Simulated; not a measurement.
**Run report: Ga2O3, single-point calculation**

The run: single-point calculation of Ga2O3 (R-3c, 10 atoms in the cell). Method and program: DFT PBE, scalar-relativistic, plane waves, PAW, no spin polarisation.

The structure derives from an entry of the Crystallography Open Database. Figures and captions count atoms from 1; the log counts them from 0 in places.

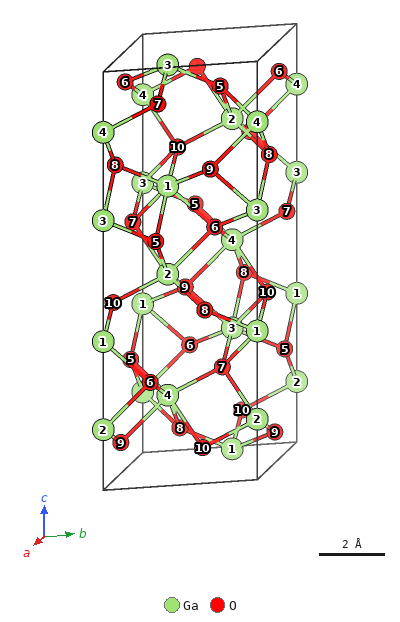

Figure 1. The input geometry (ball-and-stick view of the cell 3 times as large as that of the calculation, set on its symmetry axes, seen slightly off an axis; atoms are numbered from 1 in the order of the input). An atom can appear more than once, as a periodic image.

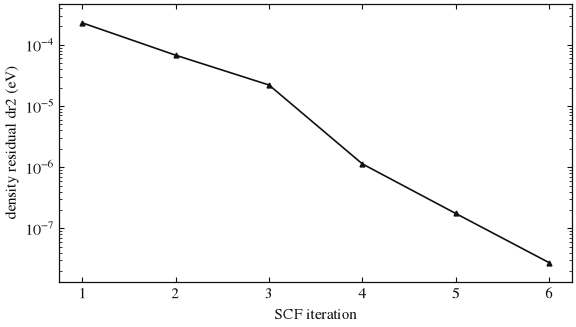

Figure 2. Convergence of the self-consistent field: density residual dr2 against the SCF iteration. The residual falls at every step.

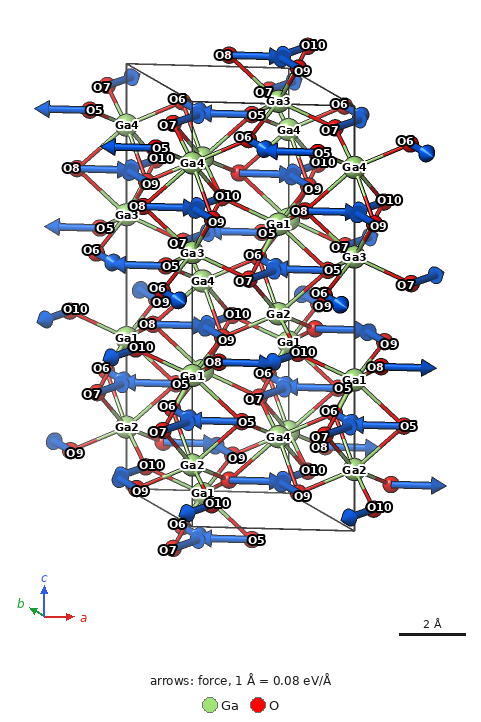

Figure 3. Forces on the atoms as blue arrows (ball-and-stick view of the cell 3 times as large as that of the calculation, set on its symmetry axes, seen slightly off an axis; bonded neighbours outside the cell are drawn too; atoms are numbered from 1 in the order of the input). The largest act on all 6 O atoms (0.14 eV/Å). The geometry is not a stationary point of this energy.

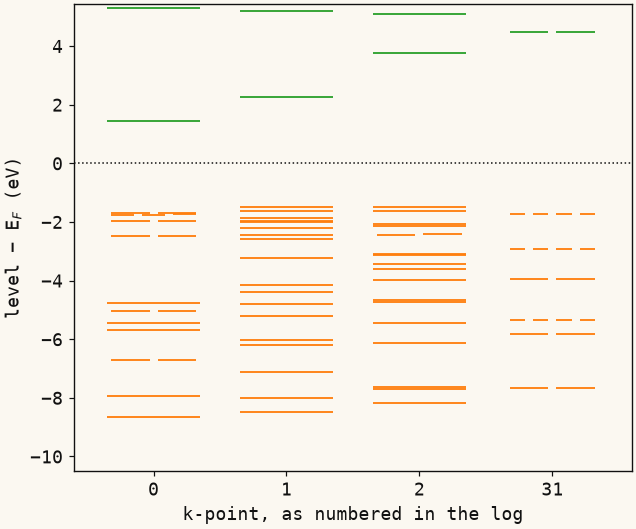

Figure 4. Kohn–Sham levels near the Fermi level (dotted) at the few k-points that the log prints; levels within 0.02 eV of each other stand side by side. Among these points the highest filled and lowest empty levels are 2.93 eV apart; the gap on the full mesh, 2.87 eV, has an edge at a point that isn't printed.

The input that produced these results follows, with the program's output.

Input
```yaml
crystal:
  lattice:
    - [2.4912496591, 1.4383236613, 4.47767]
    - [-2.4912496591, 1.4383236613, 4.47767]
    - [0.0, -2.8766473226, 4.47767]
  atoms:
    - { symbol: Ga, position: [0.3554, 0.3554, 0.3554] }
    - { symbol: Ga, position: [0.1446, 0.1446, 0.1446] }
    - { symbol: Ga, position: [0.6446, 0.6446, 0.6446] }
    - { symbol: Ga, position: [0.8554, 0.8554, 0.8554] }
    - { symbol: O, position: [0.5549, 0.9451, 0.25] }
    - { symbol: O, position: [0.25, 0.5549, 0.9451] }
    - { symbol: O, position: [0.9451, 0.25, 0.5549] }
    - { symbol: O, position: [0.4451, 0.0549, 0.75] }
    - { symbol: O, position: [0.75, 0.4451, 0.0549] }
    - { symbol: O, position: [0.0549, 0.75, 0.4451] }
basis:
  ecutwfc: 420
kpoints:
  mp_grid: { grid: [6, 6, 6] }
hamiltonian:
  xc: pbe
scf:
  occupations: { method: gaussian, width: 0.1 }
output:
  forces: true
  stress: true
  eigenvalues: true
```

Command:
```bash
dft run input.yaml --threads 2 --pin off --max-ram 5120MiB --backend cpu --events-out ev --progress --plain --runs-dir out
```

Output
```
Engine: dft, x86_64-unknown-linux-gnu
Pseudopotentials: kind: paw
Pseudopotential: Ga, paw, valence charge 13, recommended cutoff 420 eV (normal), Ga.paw
Pseudopotential: O, paw, valence charge 6, recommended cutoff 420 eV (normal), O.paw
Functional definition: PBE
  parameter kappa = 0.804
  parameter beta = 0.06672455060314922
  exchange = pbe_x(kappa = kappa, mu = beta*pi^2/3)
  correlation = pbe_c(beta = beta)
Crystal: 10 atoms, lattice volume = 96.267 Å³
Basis set: ecut = 420 eV, 1887 PW (Γ), exchange–correlation on 72×72×72 points (8 copies of the dense FFT grid, shifted against one another)
Bands: 54, of which v1, the nominal top of the filled ones, is band 44 counted from 1 (43 counted from 0)
Symmetry: 12 space group operations
Space group: R-3c (ITA 167), of the structure as read, at distance tolerance 4.6e-5 Å
k-points: 32 of 216
Non-local potential: Ga, projectors of the file, l = 0: 2, l = 1: 2, l = 2: 3, l = 3: 1
Non-local potential: O, projectors of the file, l = 0: 2, l = 1: 2, l = 2: 1
PAW form: soft (Blöchl's): semilocal exchange-correlation on the pseudo side does not see the compensation charge
PAW one-centre angular grid: Ga, 590 points (default); XC on 64 Gauss nodes
PAW one-centre angular grid: O, 110 points (default); XC on 64 Gauss nodes
Initial density: superposition of atomic densities (neutral atoms: chi_scale 0, normalization atom), corrected by the library's trained network
Initial wavefunctions: pseudopotential atomic-orbital guess
Functional: x = pbe(κ = 0.804, μ = 0.2195149727645171), c = pbe(β = 0.06672455060314922)
SCF iter   1: F=—  HF=-18539.682256 eV  |F-HF|=—  |Δ(HF+E_count)|=         —  Δρ=1.03e-3  dr2=2.28e-4  ethr=1.77e-3  ⟨swp⟩=5.8  Hψ=6241  notcnv=0  defer=27
preconditioner: auto → Resta (q_TF=auto, 2.688 Å⁻¹)  ε∞=4.8  [insulator: Δε(μ)=2.865 eV  Ē_g=18.233 eV  σ=0.100 eV  W_gap=1.00  n_scr=26 (ndim 8)  ℏωp=35.5 eV  f_vac=0.015  D(μ)=0.00/eV (n_scr^D=0)  ε∞_Penn≈4.8]
SCF iter   2: F=—  HF=-18539.682669 eV  |F-HF|=—  |Δ(HF+E_count)|=   4.12e-4  Δρ=5.69e-4  dr2=6.75e-5  ethr=2.59e-7  ⟨swp⟩=2.7  Hψ=3813  notcnv=0  defer=35
SCF iter   3: F=—  HF=-18539.683027 eV  |F-HF|=—  |Δ(HF+E_count)|=   3.58e-4  Δρ=2.81e-4  dr2=2.20e-5  ethr=7.67e-8  ⟨swp⟩=2.0  Hψ=2667  notcnv=0  defer=6
automatic band count: iteration 3 solves 52 bands in place of 54: the levels show a gap, and the empty bands left out lie too high to hold charge; the band table lists the bands solved (type scf.n_extra_bands for more)
SCF iter   4: F=—  HF=-18539.683125 eV  |F-HF|=—  |Δ(HF+E_count)|=   9.80e-5  Δρ=3.64e-5  dr2=1.13e-6  ethr=2.50e-8  ⟨swp⟩=2.0  Hψ=2999  notcnv=0  defer=6
SCF iter   5: F=—  HF=-18539.683127 eV  |F-HF|=—  |Δ(HF+E_count)|=   1.89e-6  Δρ=1.27e-5  dr2=1.75e-7  ethr=1.29e-9  ⟨swp⟩=2.0  Hψ=2939  notcnv=0  defer=6
SCF iter   6: F=-18539.683127 eV  HF=-18539.683127 eV  |F-HF|=2.15e-8  |Δ(HF+E_count)|=   2.29e-7  Δρ=6.86e-6  dr2=2.75e-8  ethr=1.14e-10  ⟨swp⟩=8.2  Hψ=6716  notcnv=0
SCF 1 converged in 6 iterations: F = -18539.683127 eV  dr2 = 2.75e-8
  greatest PAW one-centre occupation: 0.998 electrons in one spin orbital (limit 2), on the Ga atom at site 2 (counted from 0), in its partial waves of l = 2
SCF converged after 6 iterations
Free energy (F): -18539.683127 eV
Harris-Foulkes:  -18539.683127 eV  (|F-HF|=2.15e-8)
Internal energy: -18539.683127 eV  (E = F + TS)
E sigma→0 (E₀):  -18539.683127 eV
Fermi energy:    10.695048 eV
--- Per-component energies (eV) ---
  E_band       = 16.380803
  E_kinetic    = 1525.670272
  E_local      = -8501.336082  (includes V_loc(G=0)·N_el)
  E_nonlocal   = 2024.427235
  E_hartree    = 3845.767496
  E_xc         = -713.880384
  E_vxc        = -792.517415  (∫ρ·V_xc dr)
  E_paw        = -8947.029346  (= ΣΔE_a)
  E_vpaw       = -1931.421005  (= ΣTr[D̂ρ^β])
  E_aug_tail   = 0.014673  (compensation charges beyond the density's cutoff)
  E_ewald      = -7773.316991
  E_smearing   = -0.000000  (= −TS)
  E_closure    = -0.000000  (closes the sum)
  Σ components = -18539.683127   (vs F -18539.683127, Δ=0.00e0)
--- Forces (eV/Å), atoms counted from 1 ---
  atom   1  Ga    -0.00000000     0.00000000     0.02092486
  atom   2  Ga    -0.00000000    -0.00000000    -0.02092486
  atom   3  Ga     0.00000000    -0.00000000    -0.02092486
  atom   4  Ga     0.00000000     0.00000000     0.02092486
  atom   5  O     -0.13826127     0.00000000     0.00000000
  atom   6  O      0.06913063    -0.11973777     0.00000000
  atom   7  O      0.06913063     0.11973777     0.00000000
  atom   8  O      0.13826127    -0.00000000     0.00000000
  atom   9  O     -0.06913063     0.11973777     0.00000000
  atom  10  O     -0.06913063    -0.11973777    -0.00000000
  max |Σ_I F_I| component: 9.54e-18 eV/Å
--- Stress (GPa, compression-positive) ---
       10.163131       0.000000       0.000000
        0.000000      10.163131       0.000000
        0.000000       0.000000       8.992166
  P = ⅓ Tr σ = 9.7728 GPa (97.728 kbar)
--- Band table (eV; the first three rows and the last of 32) ---
  k-point 0: bands = ["-9.7509", "-7.7646", "-7.7646", "-7.7123", "-7.6996", "-7.6996", "-3.4509", "-3.4509", "-3.3616", "-3.3616", "-3.2791", "-3.2549", "-3.2061", "-3.2061", "-3.1664", "-3.1664", "-3.1118", "-3.1118", "-3.0476", "-3.0348", "-3.0348", "-3.0300", "-2.7909", "-2.7909", "-2.1761", "-2.1761", "2.0312", "2.7408", "3.9745", "3.9745", "5.0133", "5.2621", "5.6706", "5.6706", "5.9289", "8.2260", "8.2260", "8.7245", "8.7245", "8.9438", "8.9438", "8.9514", "9.0023", "9.0023", "12.1267", "15.9922", "16.2012", "18.2803", "19.4454", "19.4454", "19.4617", "20.2494"]
  k-point 1: bands = ["-9.6247", "-7.8764", "-7.7734", "-7.7689", "-7.7136", "-7.6884", "-3.4339", "-3.4336", "-3.3567", "-3.3511", "-3.2800", "-3.2557", "-3.2003", "-3.1975", "-3.1784", "-3.1727", "-3.1239", "-3.1167", "-3.0499", "-3.0360", "-3.0327", "-2.9859", "-2.8258", "-2.7883", "-2.2947", "-2.2148", "2.1955", "2.6916", "3.5882", "4.4933", "4.6750", "5.4739", "5.8772", "6.2997", "6.5436", "7.4768", "8.1109", "8.2476", "8.4902", "8.7028", "8.7333", "8.8231", "9.0695", "9.1868", "12.9665", "15.8907", "16.5562", "17.9142", "18.5082", "19.2282", "20.1233", "20.2296"]
  k-point 2: bands = ["-9.2710", "-8.2534", "-7.8065", "-7.7915", "-7.7283", "-7.7062", "-3.4047", "-3.3854", "-3.3368", "-3.3293", "-3.2809", "-3.2628", "-3.2151", "-3.2119", "-3.1780", "-3.1769", "-3.1345", "-3.1202", "-3.0753", "-3.0395", "-3.0299", "-2.9280", "-2.8218", "-2.7649", "-2.5091", "-2.3496", "2.5120", "3.0033", "3.0731", "4.5622", "5.2549", "5.9575", "6.0172", "6.7058", "7.0878", "7.2721", "7.5658", "7.6126", "8.2644", "8.2787", "8.5422", "8.6197", "9.0620", "9.2010", "14.4446", "15.7707", "16.4514", "17.1017", "18.5392", "18.8623", "20.0890", "20.7474"]
  k-point 31: bands = ["-8.8613", "-8.8613", "-7.7351", "-7.7351", "-7.7351", "-7.7351", "-3.3645", "-3.3645", "-3.3645", "-3.3645", "-3.3435", "-3.3435", "-3.2180", "-3.2180", "-3.2180", "-3.2180", "-3.0490", "-3.0490", "-3.0490", "-3.0490", "-2.9722", "-2.9722", "-2.5779", "-2.5779", "-2.5779", "-2.5779", "3.0205", "3.0205", "4.8688", "4.8688", "5.3326", "5.3326", "5.3326", "5.3326", "6.7492", "6.7492", "7.7788", "7.7788", "7.7788", "7.7788", "8.9564", "8.9564", "8.9564", "8.9564", "15.1821", "15.1821", "17.1533", "17.1533", "18.8415", "18.8415", "20.8723", "20.8723"]
```

Summary

| quantity | value |
| --- | --- |
| outcome | converged |
| space group (tolerance 0.01 Å) | R-3c (167) |
| electrons treated | 88 |
| free energy | −18539.6831 eV |
| Fermi energy | 10.695 eV |
| gap on the k-point mesh | 2.87 eV |
| pressure | 9.77 GPa |
| largest force (length of the vector) | 0.138 eV/Å |
| hardware | 2 threads of Intel Xeon @ 2.90GHz (Ice Lake), 192 GiB of memory available, shared host |
| wall time | 3.7 s (CPU time 7.2 s) |
| peak memory | 0.51 GiB |

Notes

The cell is under a pressure of 9.8 GPa at this level, so it is not at its equilibrium volume.
